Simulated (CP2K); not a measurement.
## Energy of V along an even scaling of the cell

System: V (1 atom in the cell).
Method: Kohn-Sham DFT of a periodic cell, PBE, GTH-PBE with UZH-TZVP basis, spin-polarised (CP2K 2026.2).

The 6 runs differ only in the geometry, by an even scaling of the cell at fixed fractional positions. The structure derives from an entry of the Crystallography Open Database.

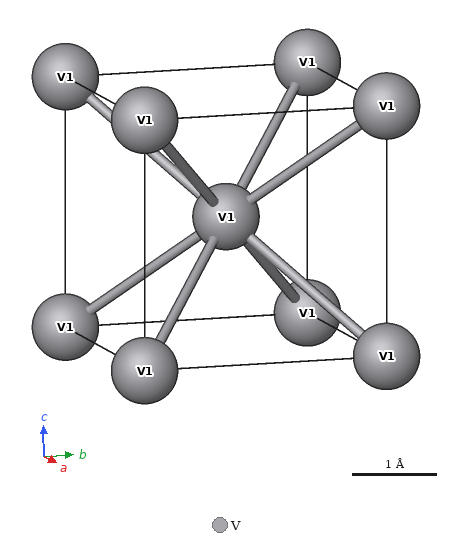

Figure 1. The structure of run 4 (ball-and-stick view of the cell 2 times as large as that of the calculation, set on its symmetry axes, seen slightly off an axis; atoms are numbered from 1 in the order of the input). An atom can appear more than once, as a periodic image.

**Input of run 4**
```
&GLOBAL
  PROJECT v_eos
  RUN_TYPE ENERGY_FORCE
  PRINT_LEVEL LOW
&END GLOBAL
&FORCE_EVAL
  METHOD QS
  STRESS_TENSOR ANALYTICAL
  &DFT
    BASIS_SET_FILE_NAME BASIS_MOLOPT_UZH
    POTENTIAL_FILE_NAME POTENTIAL_UZH
    UKS T
    MULTIPLICITY 4
    WFN_RESTART_FILE_NAME previous-RESTART.kp
    &MGRID
      CUTOFF 450
      REL_CUTOFF 60
      NGRIDS 5
    &END MGRID
    &QS
      METHOD GPW
      EPS_DEFAULT 1.0E-10
    &END QS
    &KPOINTS
      SCHEME MONKHORST-PACK 12 12 12
      GAMMA_CENTERED T
      SYMMETRY T
      SYMMETRY_BACKEND SPGLIB
    &END KPOINTS
    &SCF
      SCF_GUESS RESTART
      EPS_SCF 1.0E-6
      MAX_SCF 150
      ADDED_MOS 11 14
      CHOLESKY OFF
      EPS_EIGVAL 1.0E-7
      &DIAGONALIZATION ON
        ALGORITHM STANDARD
      &END DIAGONALIZATION
      &MIXING ON
        METHOD PULAY_MIXING
        ALPHA 0.4
        BETA 1.5
        NBUFFER 6
      &END MIXING
      &SMEAR ON
        METHOD FERMI_DIRAC
        ELECTRONIC_TEMPERATURE 580.23
      &END SMEAR
    &END SCF
    &XC
      &XC_FUNCTIONAL PBE
      &END XC_FUNCTIONAL
    &END XC
    &PRINT
      &KPOINTS ON
      &END KPOINTS
      &MULLIKEN ON
      &END MULLIKEN
      &MO ON
        ENERGIES T
        OCCUPATION_NUMBERS T
        &EACH
          QS_SCF 0
        &END EACH
        ADD_LAST NUMERIC
      &END MO
    &END PRINT
  &END DFT
  &SUBSYS
    &CELL
      ABC 2.6403020515 2.6403020516 2.6403020516
      ALPHA_BETA_GAMMA 109.4712206343 109.4712206331 109.4712206328
      PERIODIC XYZ
    &END CELL
    &COORD
      SCALED
      V   0.0000000000 0.0000000000 0.0000000000
    &END COORD
    &KIND V
      BASIS_SET TZVP-MOLOPT-PBE-GTH-q13
      POTENTIAL GTH-PBE-q13
      MAGNETIZATION 2.0
    &END KIND
    &PRINT
      &ATOMIC_COORDINATES ON
      &END ATOMIC_COORDINATES
      &CELL ON
      &END CELL
    &END PRINT
  &END SUBSYS
  &PRINT
    &FORCES ON
    &END FORCES
    &STRESS_TENSOR ON
    &END STRESS_TENSOR
  &END PRINT
&END FORCE_EVAL
```

Command:
```bash
OMP_NUM_THREADS=2 cp2k.psmp -i v_eos.inp -o v_eos.out
```

Run 2 has the same physical settings and fractional positions; its lattice vectors (Å) are:
```
   2.587482    0.000000    0.000000
  -0.862494    2.439501    0.000000
  -0.862494   -1.219751    2.112670
```

**Results, with one run withheld**

```tsv
run	volume per atom (Å³)	free energy per atom, from the lowest run given (meV)	pressure (GPa)
1	13.058	8.76	6.53
2	13.336	?	?
3	13.613	0.00	−1.24
4	14.169	15.85	−7.70
5	14.447	31.66	−10.49
6	14.725	52.08	−13.02
```

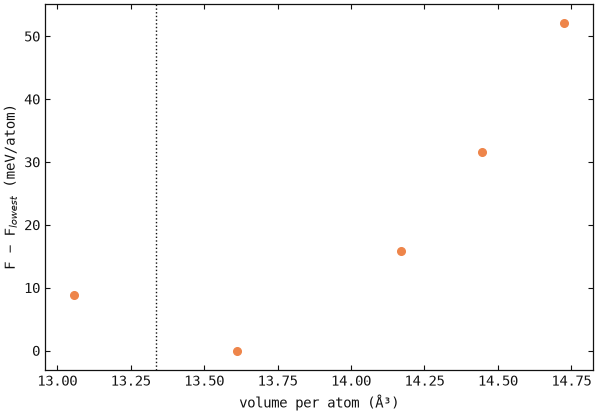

Figure 2. Free energy per atom of the runs given; the dotted line marks run 2.

Fit the runs given and predict run 2.

A cubic polynomial in V^(−2/3) (the Birch–Murnaghan form), fitted to the 5 runs given, misses them by under 0.01 meV per atom. With x = V^(−2/3) − 0.17231 Å⁻², it reads F = 8.0117 − 4287.7 x + 5.5009e+05 x² − 5.2841e+05 x³ (meV per atom). At run 2 it gives 1.00 meV per atom, and the run itself gives 1.01. The slope of the fit gives a pressure −dF/dV of 2.46 GPa there, and the run prints 2.47 GPa. The fit has its minimum at 13.517 Å³ per atom, where V d²F/dV² gives 178 GPa: the bulk modulus at this level, since symmetry fixes the shape and the positions.

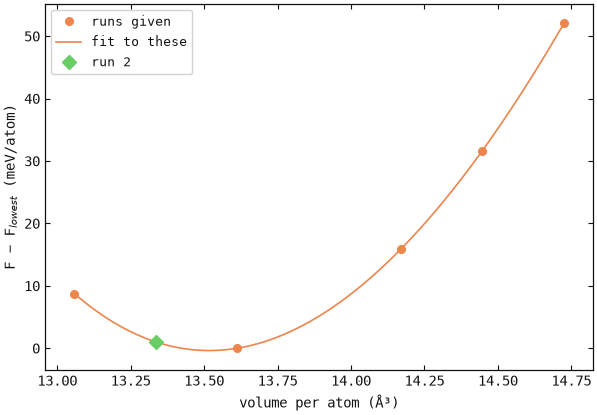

Figure 3. The fit and the withheld run.

**Some lines of the output (run 2)**
```
[...]
 CELL_REF| Volume [angstrom^3]:                                        13.335522
                        Smear method:                                FERMI_DIRAC
  Step     Update method      Time    Convergence         Total energy    Change
  Fermi energy:                                                 0.49212282374203
  Total energy:                                               -71.30455356770899
  Total energy (extrapolated to T->0):                        -71.30421741167434
 MO| E(Fermi):            0.492123 a.u.         13.391343 eV
 MO| Band gap:            0.000000 a.u.          0.000000 eV
 MO| Band gap:            0.012385 a.u.          0.337006 eV
 MO| Band gap:            0.049723 a.u.          1.353035 eV
 MO| Band gap:            0.054902 a.u.          1.493947 eV
 MO| Band gap:            0.055817 a.u.          1.518847 eV
 MO| Band gap:            0.000675 a.u.          0.018370 eV
 MO| Band gap:            0.000115 a.u.          0.003135 eV
```

Run times: 6 timed runs behind this (PBE single point) took 99 s to 1.9 min of wall time each (median 1.8 min), on 2 threads of Arm Neoverse V2. The hosts were shared with other jobs, which can slow a run.
